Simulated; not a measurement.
# MnTlF3: parallel and opposed starts, part 2 of 2

A self-consistent run ends on one state, which hangs on the start. Several orders of MnTlF3 are therefore started and their energies compared.

Plane-wave spin-polarised DFT; first run at LDA with U = 4 eV on Mn d; each input names its own settings.

So far, largest site moment (μB): step 2 (order 1, typed as ferro +) 4.22; step 3 (order 2, typed as antiferro q=(1/2,1/2,1/2) +−) 4.20.

### Step 4. Run 3 (antiferro q=(0,1/2,1/2) +−)

Level of this step: LDA with U = 4 eV on Mn d; plane-wave spin-polarised DFT, collinear, default PAW files, self-consistent single point.

A self-consistent run from these starting moments shows which magnetic state they lead to.

The shells start from the occupation matrices of the lowest run so far, in the hope that the orders share one orbital state.

This order needs a doubled cell of 10 atoms.

This run holds the same structure in another cell (a 8.472 → 4.236 Å, b 5.991 → 8.472 Å, α 60.0 → 45.0°, β 45.0 → 90.0°, γ 45.0 → 90.0°).

The input, input.yaml:

```yaml
crystal:
  lattice:
    - [2.9952884979, -2.9950937515, 0.0]
    - [5.9905769958, 5.990187503, 0.0]
    - [2.9934303453, 2.9950937515, 4.2336875318]
  atoms:
    - { symbol: Mn, position: [0.4977693, 0.004839915, 0.48808947], spin: 4.5 }
    - { symbol: Mn, position: [0.4977693, 0.504839915, 0.48808947], spin: -4.5 }
    - { symbol: Tl, position: [0.99551631, 0.002419755, 0.9906768] }
    - { symbol: Tl, position: [0.99551631, 0.502419755, 0.9906768] }
    - { symbol: F, position: [0.99807634, 0.005551595, 0.48642039] }
    - { symbol: F, position: [0.99807634, 0.505551595, 0.48642039] }
    - { symbol: F, position: [0.50078372, 0.75655493, 0.98767386] }
    - { symbol: F, position: [0.50078372, 0.25655493, 0.98767386] }
    - { symbol: F, position: [0.49752358, 0.255827975, 0.48642039] }
    - { symbol: F, position: [0.49752358, 0.755827975, 0.48642039] }
magnetization:
  spin_polarized: true
kpoints:
  mp_grid: { grid: [6, 3, 6] }
hamiltonian:
  xc: lda
  hubbard:
    occupation_matrices:
      a0_more:
        matrix:
          - [0.9935, 0.0, 0.0, 0.0, 0.0]
          - [0.0, 0.998, 0.0, 0.0, 0.0]
          - [0.0, 0.0, 0.998, 0.0, 0.0]
          - [0.0, 0.0, 0.0, 0.998, 0.0]
          - [0.0, 0.0, 0.0, 0.0, 0.9935]
      a0_less:
        matrix:
          - [0.0842, 0.0, 0.0, 0.0, 0.0]
          - [0.0, 0.0274, 0.0, 0.0, 0.0]
          - [0.0, 0.0, 0.0274, 0.0, 0.0]
          - [0.0, 0.0, 0.0, 0.0274, 0.0]
          - [0.0, 0.0, 0.0, 0.0, 0.084]
    sites:
      - { site: 0, l: d, u_eff: 4.0, starting_ns: [{ spin: up, occupation_matrix: a0_more }, { spin: down, occupation_matrix: a0_less }] }
      - { site: 1, l: d, u_eff: 4.0, starting_ns: [{ spin: up, occupation_matrix: a0_less }, { spin: down, occupation_matrix: a0_more }] }
    projectors: ortho-atomic
scf:
  occupations: { method: fermi_dirac, width: 0.05 }
  lower_state_search: "off"
checkpoint:
  write: ground.run
  compress: false
  write_wavefunctions: false
  write_every: 100000
```

Run with:

```console
$ dft run input.yaml --threads 4 --pin off --max-ram 8192MiB --backend cpu --events-out ev --progress --plain --runs-dir out
```

Numbers of over 12 decimals in the logs are rounded to 6 here.

Log:

```text
[...]
Crystal: 10 atoms, lattice volume = 151.925 Å³
Basis set: ecut = 420 eV, 2995 PW (Γ)
Bands: 65, of which v1, the nominal top of the filled ones, is band 49 counted from 1 (48 counted from 0)
Symmetry: 1 space group operations
[...]
k-points: 56 of 108 (time reversal used)
[...]
Starting moments: Σ|m| = 9 μB on 2 of 10 sites
[...]
Free energy (F): -34739.820897 eV
[...]
Internal energy: -34739.820897 eV  (E = F + TS)
E sigma→0 (E₀):  -34739.820897 eV
Fermi energy:    7.698360 eV
[...]
--- Specified on-site occupations, and those of the state reported ---
  electrons in the specified blocks: 10.4628 specified, 10.4569 found
[...]
Occupation matrices written to <dir>
[key lines of the parts left out:]
SCF converged after 12 iterations
Magnetization: 0.0000 μB (49.0000 up, 49.0000 down)
```

Run time: 16 s. Hardware: 4 threads of Arm Neoverse V2, shared host; peak memory 1 GiB.

Site moment by atom:

```csv
atom,site moment (μB)
Mn1,4.21
Mn2,-4.21
Tl3,0.00
Tl4,0.00
F5,0.05
F6,-0.05
F7,0.00
F8,0.00
F9,0.00
F10,0.00
```

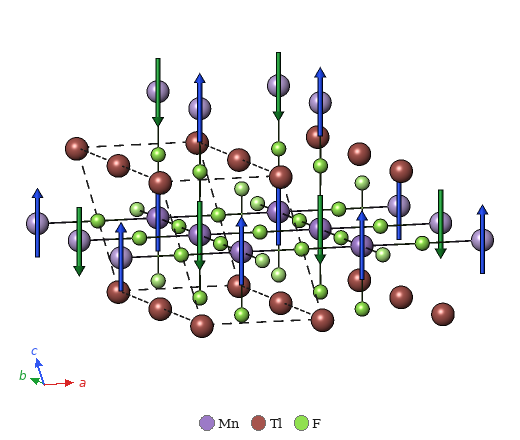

Site moment as arrows, the longest 4.21 μB. Up and down stand for the sign. Arrows give size and sign along the axis of quantisation, drawn up and down the page. The two directions have two colours. 2×1×1 cells are drawn. Some periodic images of atoms are drawn too.

The run ends antiferromagnetic, with moments up to 4.21 μB, 3.84 meV an atom below the first run in free energy.

### Step 5. Start 4: antiferro q=(0,0,1/2) +−

The density is converged from the given moments; the state reached depends on that start.

The shells start from the occupation matrices of the lowest run so far, in the hope that the orders share one orbital state.

The cell is doubled to 10 atoms to hold this order.

This run holds the same structure in another cell (b 8.472 → 4.236 Å, c 5.988 → 8.467 Å, α 45.0 → 90.0°).

input.yaml, the sections that differ from step 4:

```yaml
crystal:
  lattice:
    - [2.9952884979, -2.9950937515, 0.0]
    - [2.9952884979, 2.9950937515, 0.0]
    - [-0.0037163052, 0.0, 8.4673750636]
  atoms:
    - { symbol: Mn, position: [0.4977693, 0.4977693, 0.244044735], spin: 4.5 }
    - { symbol: Mn, position: [0.4977693, 0.4977693, 0.744044735], spin: -4.5 }
    - { symbol: Tl, position: [0.99551631, 0.99551631, 0.4953384] }
    - { symbol: Tl, position: [0.99551631, 0.99551631, 0.9953384] }
    - { symbol: F, position: [0.99807634, 0.49752358, 0.243210195] }
    - { symbol: F, position: [0.99807634, 0.49752358, 0.743210195] }
    - { symbol: F, position: [0.50078372, 0.50078372, 0.49383693] }
    - { symbol: F, position: [0.50078372, 0.50078372, 0.99383693] }
    - { symbol: F, position: [0.49752358, 0.99807634, 0.243210195] }
    - { symbol: F, position: [0.49752358, 0.99807634, 0.743210195] }
kpoints:
  mp_grid: { grid: [6, 6, 3] }
# magnetization, hamiltonian, scf, checkpoint: as in step 4
```

Log:

```text
[...]
Crystal: 10 atoms, lattice volume = 151.925 Å³
Basis set: ecut = 420 eV, 2965 PW (Γ)
Bands: 65, of which v1, the nominal top of the filled ones, is band 49 counted from 1 (48 counted from 0)
Symmetry: 2 space group operations
[...]
k-points: 34 of 108 (time reversal used)
[...]
Starting moments: Σ|m| = 9 μB on 2 of 10 sites
[...]
Free energy (F): -34739.803212 eV
[...]
Internal energy: -34739.803212 eV  (E = F + TS)
E sigma→0 (E₀):  -34739.803212 eV
Fermi energy:    7.953918 eV
[...]
--- Specified on-site occupations, and those of the state reported ---
  electrons in the specified blocks: 10.4628 specified, 10.4486 found
[...]
Occupation matrices written to <dir>
[key lines of the parts left out:]
SCF converged after 12 iterations
Magnetization: 0.0000 μB (49.0000 up, 49.0000 down)
```

Wall time 10 s (4 threads); peak memory 0.8 GiB.

The run ends antiferromagnetic, with moments up to 4.21 μB, 2.07 meV an atom below the first run in free energy.

### Step 6. Run 5 (ferro +)

An open shell under U can end in several orbital states, so this order is run again from the occupation matrices of the lowest run so far.

The input, input.yaml:

```yaml
crystal:
  lattice:
    - [2.9952884979, -2.9950937515, 0.0]
    - [2.9952884979, 2.9950937515, 0.0]
    - [-0.0018581526, 0.0, 4.2336875318]
  atoms:
    - { symbol: Mn, position: [0.4977693, 0.4977693, 0.48808947], spin: 4.5 }
    - { symbol: Tl, position: [0.99551631, 0.99551631, 0.9906768] }
    - { symbol: F, position: [0.99807634, 0.49752358, 0.48642039] }
    - { symbol: F, position: [0.50078372, 0.50078372, 0.98767386] }
    - { symbol: F, position: [0.49752358, 0.99807634, 0.48642039] }
magnetization:
  spin_polarized: true
kpoints:
  mp_grid: { grid: [6, 6, 6] }
hamiltonian:
  xc: lda
  hubbard:
    occupation_matrices:
      a0_more:
        matrix:
          - [0.9935, 0.0, 0.0, 0.0, 0.0]
          - [0.0, 0.998, 0.0, 0.0, 0.0]
          - [0.0, 0.0, 0.998, 0.0, 0.0]
          - [0.0, 0.0, 0.0, 0.998, 0.0]
          - [0.0, 0.0, 0.0, 0.0, 0.9935]
      a0_less:
        matrix:
          - [0.0842, 0.0, 0.0, 0.0, 0.0]
          - [0.0, 0.0274, 0.0, 0.0, 0.0]
          - [0.0, 0.0, 0.0274, 0.0, 0.0]
          - [0.0, 0.0, 0.0, 0.0274, 0.0]
          - [0.0, 0.0, 0.0, 0.0, 0.084]
    sites:
      - { site: 0, l: d, u_eff: 4.0, starting_ns: [{ spin: up, occupation_matrix: a0_more }, { spin: down, occupation_matrix: a0_less }] }
    projectors: ortho-atomic
scf:
  occupations: { method: fermi_dirac, width: 0.05 }
  lower_state_search: "off"
checkpoint:
  write: ground.run
  compress: false
  write_wavefunctions: false
  write_every: 100000
```

Log:

```text
[...]
Crystal: 5 atoms, lattice volume = 75.962 Å³
Basis set: ecut = 420 eV, 1503 PW (Γ)
Bands: 33, of which v1, the nominal top of the filled ones, is band 25 counted from 1 (24 counted from 0)
Symmetry: 2 space group operations
[...]
k-points: 68 of 216 (time reversal used)
[...]
Starting moments: Σ|m| = 4.5 μB on 1 of 5 sites
[...]
Free energy (F): -17369.891248 eV
[...]
Internal energy: -17369.891248 eV  (E = F + TS)
E sigma→0 (E₀):  -17369.891248 eV
Fermi energy:    7.969042 eV
[...]
--- Specified on-site occupations, and those of the state reported ---
  electrons in the specified blocks: 5.2314 specified, 5.2202 found
[...]
Occupation matrices written to <dir>
[key lines of the parts left out:]
SCF converged after 14 iterations
Magnetization: 5.0000 μB (27.0000 up, 22.0000 down)
```

The job ended after 13 s (4 threads; peak memory 0.55 GiB; 48 s of CPU time).

The run ends ferromagnetic, with moments up to 4.22 μB.

It ends on the same state as the earlier run of this order.

### Step 7. The states side by side

Lowest of the starts tried; no proof of the ground state. Ranking, by row:

```csv
typed order,final state,order kept,energy over the lowest (meV an atom),energy (meV a magnetic atom),largest moment (μB),net moment (μB a cell),atoms
"antiferro q=(1/2,1/2,1/2) +-",antiferromagnetic,yes,0,0,4.199,0,10
"antiferro q=(0,1/2,1/2) +-",antiferromagnetic,yes,1.56,7.798,4.205,0,10
"antiferro q=(0,0,1/2) +-",antiferromagnetic,yes,3.328,16.64,4.212,0,10
ferro +,ferromagnetic,yes,5.4,27,4.22,5,5
```

### Step 8. Against a Heisenberg model

Couplings from a run on the lowest state (constrained moments), the nearest shells, then any above a tenth of the largest J:

```csv
pair,distance (Å),mean J (meV),range within the shell (meV)
Mn–Mn,4.23,-2.14,0.032
Mn–Mn,5.99,-0.0538,0
Mn–Mn,7.33,-0.00726,0
Mn–Mn,8.47,0.00325,0
Mn–Mn,9.47,-7.0e-4,0
```

With E = −Σ J e·e over ordered pairs, summed pair by pair out to 10.38 Å, the orders cost (meV a magnetic atom):

```csv
typed order,self-consistent,from the couplings
"antiferro q=(1/2,1/2,1/2) +-",0.0,0.0
"antiferro q=(0,1/2,1/2) +-",7.8,7.9
"antiferro q=(0,0,1/2) +-",16.6,16.4
ferro +,27.0,25.9
```

### Step 9. Summary of results

```json
{
 "lowest state found": "antiferromagnetic (typed antiferro q=(1/2,1/2,1/2) +−)",
 "largest site moment in that state": "4.20 μB",
 "net moment a cell in that state": "0 μB",
 "next state": "antiferromagnetic, 7.80 meV a magnetic atom higher"
}
```

**Reading.** Of the runs that finished, the antiferromagnetic state from the start «antiferro q=(1/2,1/2,1/2) +−» lies lowest, with moments up to 4.20 μB, 7.8 meV a magnetic atom below the next, another antiferromagnetic state. The moments on Mn change by no more than 1 % between the orders, so they keep their size. The couplings rank the orders as the self-consistent runs do; the largest miss is 1.14 meV, on an order at 27.0 meV.

To bear in mind: Only 4 distinct end states were reached, which is no proof of the ground state: further patterns and wavevectors are not in the ranking. The cell is a computed entry of a database, at its computed volume; whether it is the phase that this substance takes at low temperature was not checked, so the results belong to this structure alone. The program's own search for lower states was off in the run that this rests on.

[Logs and program files are shortened in this print: banners, set-up blocks, solver, clock and traceback lines can be left out without a mark of their own.]

[Logs are printed without paths, hosts, clocks, repeated set-up lines and the standing remarks that a program may print on its own settings, such as how far it seeks lower states.]

[Hosts, paths, dates, database ids (printed as entryN), source tags and the programs' standing remarks are cut or masked in the printed files.]

[Where a cell is said to come from a database of computed structures, the database is the Materials Project.]
